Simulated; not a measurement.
# CH3ClF2OSi: single points with varied inputs

Aim: run CH3ClF2OSi under a spread of inputs, and see what each costs and gives.

Computed with an electronic-structure code, Gaussian basis. Level: the settings change from run to run.

### Step 1. The relaxed structure

The geometry comes from an earlier relaxation with PBE0-D4 in a triple-zeta def2 set; it is a stationary point, not always the lowest conformer.

SMILES `O[Si](F)(F)CCl`, 9 atoms, charge 0, spin multiplicity 1.

Atoms are counted from 1 here; the program's logs count them from 0.

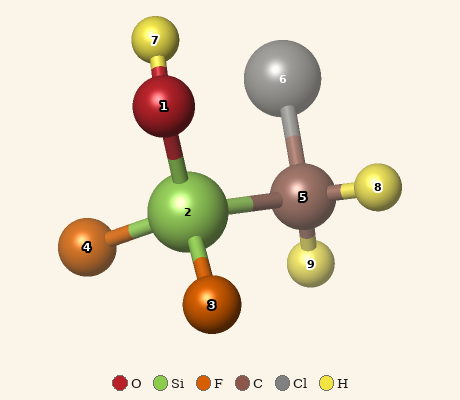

The geometry (oxygen red, silicon green, fluorine orange, carbon brown, chlorine grey, hydrogen yellow); atoms are numbered from 1 in the order of the file.

Coordinates:

```xyz
9
CH3ClF2OSi
O     1.7404   -0.6441   -0.1372
Si    0.2822   -0.2753   -0.7214
F     0.5190    0.5905   -2.0196
F    -0.5144   -1.5695   -1.1598
C    -0.7697    0.6824    0.4752
Cl   -0.7983   -0.2076    2.0280
H     1.7912   -1.0848    0.7128
H    -0.3624    1.6744    0.6704
H    -1.7994    0.7879    0.1344
```

### Step 2. B2GP-PLYP/cc-pVTZ

This run has charge +1, multiplicity 2.

Input file in.yaml:

```yaml
crystal:
  periodic: [false, false, false]
  atoms:
    - {symbol: O, position_ang: [1.740351, -0.644061, -0.137224]}
    - {symbol: Si, position_ang: [0.282181, -0.275343, -0.721389]}
    - {symbol: F, position_ang: [0.519030, 0.590496, -2.019645]}
    - {symbol: F, position_ang: [-0.514396, -1.569503, -1.159826]}
    - {symbol: C, position_ang: [-0.769652, 0.682417, 0.475211]}
    - {symbol: Cl, position_ang: [-0.798336, -0.207569, 2.028026]}
    - {symbol: H, position_ang: [1.791197, -1.084840, 0.712818]}
    - {symbol: H, position_ang: [-0.362443, 1.674433, 0.670395]}
    - {symbol: H, position_ang: [-1.799433, 0.787867, 0.134434]}
basis:
  gaussian: {orbitals: cc-pVTZ}
total_charge: 1
magnetization: {spin_polarized: true, initial_magnetization: 1}
hamiltonian: {xc: {name: B2GP-PLYP}}
output: {forces: true}
```

Run with:

```console
> dft run in.yaml --threads 4 --pin off --events-out ev --progress --plain --max-ram 10444MiB
```

Standard output, shortened:

```text
Functional definition: B2GP-PLYP
  name "B2GP-PLYP"
  cite "Karton, Tarnopolsky, Lamère, Schatz & Martin, J. Phys. Chem. A 112, 12868 (2008) doi:10.1021/jp801805p"
  cite "Becke, Phys. Rev. A 38, 3098 (1988) doi:10.1103/PhysRevA.38.3098"
  cite "Lee, Yang & Parr, Phys. Rev. B 37, 785 (1988) doi:10.1103/PhysRevB.37.785"
[...]
1365 factors; integrals over basis functions are off by at most 1.3e-3 eV
[...]
mean field -28936.67684993 eV, -1063.4032602509 hartree, gradient 1.0e-6 eV, S^2 0.759099; 4 other end points of the search recorded, 0 dependent functions left out
14 core orbitals not correlated: weight in the atoms' cores, before any rotation towards them, 1.000 or more for the frozen orbitals, at most 0.000 for the correlated occupied ones
reference -28936.67695846 eV, -1063.4032642391 hartree; 19, 18 occupied and 197, 198 virtual orbitals, 1365 factors
second order -36.88314727 eV of doubles, -0.00000000 eV of singles
[...]
Total energy: -28949.95489147 eV, -1063.8912192774 hartree
Atom 0 at     1.740351    -0.644061    -0.137224 Å, force    -0.788894     0.423294     0.417904 eV/Å
Atom 1 at     0.282181    -0.275343    -0.721389 Å, force     2.484483    -2.123892    -3.166124 eV/Å
Atom 2 at     0.519030     0.590496    -2.019645 Å, force    -0.517563     0.143394     0.895279 eV/Å
Atom 3 at    -0.514396    -1.569503    -1.159826 Å, force    -0.227682     0.609515     0.598533 eV/Å
Atom 4 at    -0.769652     0.682417     0.475211 Å, force    -1.946007     0.947586     3.366266 eV/Å
Atom 5 at    -0.798336    -0.207569     2.028026 Å, force    -0.072279     0.851677    -1.609146 eV/Å
Atom 6 at     1.791197    -1.084840     0.712818 Å, force     0.401510    -0.150663    -0.030403 eV/Å
Atom 7 at    -0.362443     1.674433     0.670395 Å, force     0.687903    -0.151902    -0.126244 eV/Å
Atom 8 at    -1.799433     0.787867     0.134434 Å, force    -0.021470    -0.549009    -0.346064 eV/Å
Dipole moment:    -0.552868     0.450820     1.270523 e Å
```

Wall time 49 s (4 threads of Arm Neoverse V1, shared host); peak memory 1.1 GiB.

Largest force 4.551 eV/Å, ⟨S²⟩ 0.759.

### Step 3. CAM-B3LYP/def2-TZVPD

This run has D4 dispersion.

in.yaml, as its differences from that of step 2:

```diff
@@ -13,6 +13,4 @@
 basis:
-  gaussian: {orbitals: cc-pVTZ}
-total_charge: 1
-magnetization: {spin_polarized: true, initial_magnetization: 1}
-hamiltonian: {xc: {name: B2GP-PLYP}}
+  gaussian: {orbitals: def2-TZVPD}
+hamiltonian: {xc: {name: CAM-B3LYP}, dispersion: d4}
 output: {forces: true}
```

The command is unchanged.

Standard output, shortened:

```text
Functional definition: CAM-B3LYP
  name "CAM-B3LYP"
  cite "Yanai, Tew & Handy, Chem. Phys. Lett. 393, 51 (2004) doi:10.1016/j.cplett.2004.06.011"
  cite "Iikura, Tsuneda, Yanai & Hirao, J. Chem. Phys. 115, 3540 (2001) doi:10.1063/1.1383587"
  cite "Becke, Phys. Rev. A 38, 3098 (1988) doi:10.1103/PhysRevA.38.3098"
  cite "Lee, Yang & Parr, Phys. Rev. B 37, 785 (1988) doi:10.1103/PhysRevB.37.785"
  cite "Vosko, Wilk & Nusair, Can. J. Phys. 58, 1200 (1980) doi:10.1139/p80-159"
[...]
  # Exact exchange under (alpha + beta erf(omega r))/r, Becke's under what is left of 1/r.
[...]
1485 factors; their error is unknown
483 factors; integrals over basis functions are off by at most 4.0e-5 eV
[...]
mean field -28975.38950185 eV, -1064.8259239685 hartree, gradient 2.1e-5 eV, S^2 0.000000; 0 other end points of the search recorded, 0 dependent functions left out
[...]
Total energy: -28975.58330734 eV, -1064.8330461888 hartree
Atom 0 at     1.740351    -0.644061    -0.137224 Å, force    -0.139048     0.033369    -0.067649 eV/Å
Atom 1 at     0.282181    -0.275343    -0.721389 Å, force     0.004581     0.074504    -0.034118 eV/Å
Atom 2 at     0.519030     0.590496    -2.019645 Å, force    -0.007404    -0.013652     0.013604 eV/Å
Atom 3 at    -0.514396    -1.569503    -1.159826 Å, force     0.019293     0.018741     0.008546 eV/Å
Atom 4 at    -0.769652     0.682417     0.475211 Å, force     0.006824     0.084508    -0.160324 eV/Å
Atom 5 at    -0.798336    -0.207569     2.028026 Å, force    -0.023451    -0.058598     0.158703 eV/Å
Atom 6 at     1.791197    -1.084840     0.712818 Å, force     0.084800    -0.054841     0.090646 eV/Å
Atom 7 at    -0.362443     1.674433     0.670395 Å, force    -0.034552    -0.079117    -0.026451 eV/Å
Atom 8 at    -1.799433     0.787867     0.134434 Å, force     0.088957    -0.004916     0.017043 eV/Å
Dipole moment:    -0.071255     0.189785     0.286668 e Å
```

Run time: 7.5 s. Hardware: 4 threads of Arm Neoverse V1, shared host; peak memory 1.1 GiB.

Largest force 0.181 eV/Å, dipole 1.69 D.

### Step 4. B2GP-PLYP/aug-pcseg-2

Options: density fitting with def2-universal-jkfit, the search for lower states set to off.

in.yaml, as its differences from that of step 3:

```diff
@@ -13,4 +13,5 @@
 basis:
-  gaussian: {orbitals: def2-TZVPD}
-hamiltonian: {xc: {name: CAM-B3LYP}, dispersion: d4}
+  gaussian: {orbitals: aug-pcseg-2, fitting: {mean_field: def2-universal-jkfit}}
+hamiltonian: {xc: {name: B2GP-PLYP}}
+scf: {lower_state_search: off}
 output: {forces: true}
```

Launched as before.

Standard output, shortened:

```text
Functional definition: B2GP-PLYP
  name "B2GP-PLYP"
  cite "Karton, Tarnopolsky, Lamère, Schatz & Martin, J. Phys. Chem. A 112, 12868 (2008) doi:10.1021/jp801805p"
  cite "Becke, Phys. Rev. A 38, 3098 (1988) doi:10.1103/PhysRevA.38.3098"
  cite "Lee, Yang & Parr, Phys. Rev. B 37, 785 (1988) doi:10.1103/PhysRevB.37.785"
[...]
616 factors; integrals over basis functions are off by at most 1.0e0 eV
[...]
mean field -28948.24108252 eV, -1063.8282379600 hartree, gradient 4.9e-6 eV, S^2 0.000000; 0 other end points of the search recorded, 0 dependent functions left out
14 core orbitals not correlated: weight in the atoms' cores, before any rotation towards them, 1.000 or more for the frozen orbitals, at most 0.000 for the correlated occupied ones
reference -28948.24123449 eV, -1063.8282435447 hartree; 19, 19 occupied and 320, 320 virtual orbitals, 616 factors
[...]
Atom 0 at     1.740351    -0.644061    -0.137224 Å, force     0.007618    -0.087027     0.166225 eV/Å
Atom 1 at     0.282181    -0.275343    -0.721389 Å, force    -0.051910     0.014656    -0.084607 eV/Å
Atom 2 at     0.519030     0.590496    -2.019645 Å, force    -0.001604    -0.011734     0.022392 eV/Å
Atom 3 at    -0.514396    -1.569503    -1.159826 Å, force     0.013487     0.022864     0.011123 eV/Å
Atom 4 at    -0.769652     0.682417     0.475211 Å, force    -0.085897     0.272527    -0.207124 eV/Å
Atom 5 at    -0.798336    -0.207569     2.028026 Å, force    -0.016465    -0.092250     0.189032 eV/Å
Atom 6 at     1.791197    -1.084840     0.712818 Å, force     0.036852     0.063603    -0.129559 eV/Å
Atom 7 at    -0.362443     1.674433     0.670395 Å, force    -0.082570    -0.170678    -0.030807 eV/Å
Atom 8 at    -1.799433     0.787867     0.134434 Å, force     0.180489    -0.011963     0.063325 eV/Å
Dipole moment:    -0.065812     0.185143     0.280830 e Å
Checks for a lower state left out: starts, cluster_reference, orbital_swaps, neighbouring_geometries, increment
```

It took 21 s on 4 threads of Arm Neoverse V1, shared host; peak memory 0.97 GiB.

Largest force 0.353 eV/Å, dipole 1.65 D.

### Step 5. LC-wPBE/def2-TZVPP

Set apart from the defaults: multiplicity 3, the search for lower states set to light.

in.yaml, as its differences from that of step 4:

```diff
@@ -13,5 +13,5 @@
 basis:
-  gaussian: {orbitals: aug-pcseg-2, fitting: {mean_field: def2-universal-jkfit}}
-hamiltonian: {xc: {name: B2GP-PLYP}}
-scf: {lower_state_search: off}
-output: {forces: true}
+  gaussian: {orbitals: def2-TZVPP}
+magnetization: {spin_polarized: true, initial_magnetization: 2}
+hamiltonian: {xc: {name: LC-wPBE}}
+scf: {lower_state_search: light}
```

Launched as before.

Standard output, shortened:

```text
Functional definition: LC-wPBE
  name "LC-wPBE"
  cite "Vydrov & Scuseria, J. Chem. Phys. 125, 234109 (2006) doi:10.1063/1.2409292"
  cite "Heyd & Scuseria, J. Chem. Phys. 120, 7274 (2004) doi:10.1063/1.1668634"
  cite "Ernzerhof & Perdew, J. Chem. Phys. 109, 3313 (1998) doi:10.1063/1.476928"
  cite "Perdew, Burke & Ernzerhof, Phys. Rev. Lett. 77, 3865 (1996) doi:10.1103/PhysRevLett.77.3865"
  parent pbe
[...]
1402 factors; their error is unknown
383 factors; integrals over basis functions are off by at most 2.2e-5 eV
[...]
mean field -28960.02904455 eV, -1064.2614375746 hartree, gradient 1.6e-5 eV, S^2 2.009181; 2 other end points of the search recorded, 0 dependent functions left out
reference -28960.02904456 eV, -1064.2614375749 hartree; 34, 32 occupied and 216, 218 virtual orbitals, 1402 factors
Total energy: -28960.02904456 eV, -1064.2614375749 hartree
```

Run time: 14 s. Hardware: 4 threads of Arm Neoverse V1, shared host; peak memory 1 GiB.

⟨S²⟩ 2.009.

### Step 6. revPBE0/ANO-RCC-VTZP

Options: D4 dispersion, relativity set to none.

in.yaml, as its differences from that of step 5:

```diff
@@ -13,5 +13,4 @@
 basis:
-  gaussian: {orbitals: def2-TZVPP}
-magnetization: {spin_polarized: true, initial_magnetization: 2}
-hamiltonian: {xc: {name: LC-wPBE}}
-scf: {lower_state_search: light}
+  gaussian: {orbitals: ANO-RCC-VTZP}
+hamiltonian: {xc: {name: revPBE0}, dispersion: d4, pseudopotentials: {relativity: none}}
+output: {forces: true}
```

The command is unchanged.

Standard output, shortened:

```text
Functional definition: revPBE0
  name "revPBE0"
  cite "Zhang & Yang, Phys. Rev. Lett. 80, 890 (1998) doi:10.1103/PhysRevLett.80.890"
  cite "Adamo & Barone, J. Chem. Phys. 110, 6158 (1999) doi:10.1063/1.478522"
  cite "Perdew, Burke & Ernzerhof, Phys. Rev. Lett. 77, 3865 (1996) doi:10.1103/PhysRevLett.77.3865"
[...]
1767 factors; their error is unknown
[...]
mean field -28955.05077982 eV, -1064.0784897201 hartree, gradient 5.9e-5 eV, S^2 0.000000; 0 other end points of the search recorded, 0 dependent functions left out
[...]
reference -28955.05084671 eV, -1064.0784921781 hartree; 33, 33 occupied and 197, 197 virtual orbitals, 1767 factors
WARN: the results are in doubt because the basis set is contracted for relativity, which is off
Total energy: -28955.58061682 eV, -1064.0979608707 hartree
Atom 0 at     1.740351    -0.644061    -0.137224 Å, force     0.285130    -0.128586     0.214292 eV/Å
Atom 1 at     0.282181    -0.275343    -0.721389 Å, force    -0.089767     0.129331     0.181841 eV/Å
Atom 2 at     0.519030     0.590496    -2.019645 Å, force     0.063815     0.222061    -0.328725 eV/Å
Atom 3 at    -0.514396    -1.569503    -1.159826 Å, force    -0.193351    -0.327155    -0.108251 eV/Å
Atom 4 at    -0.769652     0.682417     0.475211 Å, force    -0.063061     0.117907    -0.013328 eV/Å
Atom 5 at    -0.798336    -0.207569     2.028026 Å, force    -0.023720    -0.045533     0.137411 eV/Å
Atom 6 at     1.791197    -1.084840     0.712818 Å, force     0.012422     0.046577    -0.085537 eV/Å
Atom 7 at    -0.362443     1.674433     0.670395 Å, force    -0.010813    -0.016557    -0.003759 eV/Å
Atom 8 at    -1.799433     0.787867     0.134434 Å, force     0.019345     0.001954     0.006055 eV/Å
Dipole moment:    -0.063644     0.187378     0.279742 e Å
In doubt: the basis set is contracted for relativity, which is off
```

It took 9 s on 4 threads of Arm Neoverse V1, shared host; peak memory 0.94 GiB.

Largest force 0.402 eV/Å, dipole 1.65 D. The log holds a warning on this run.

(Continued in part 2 of 2.)
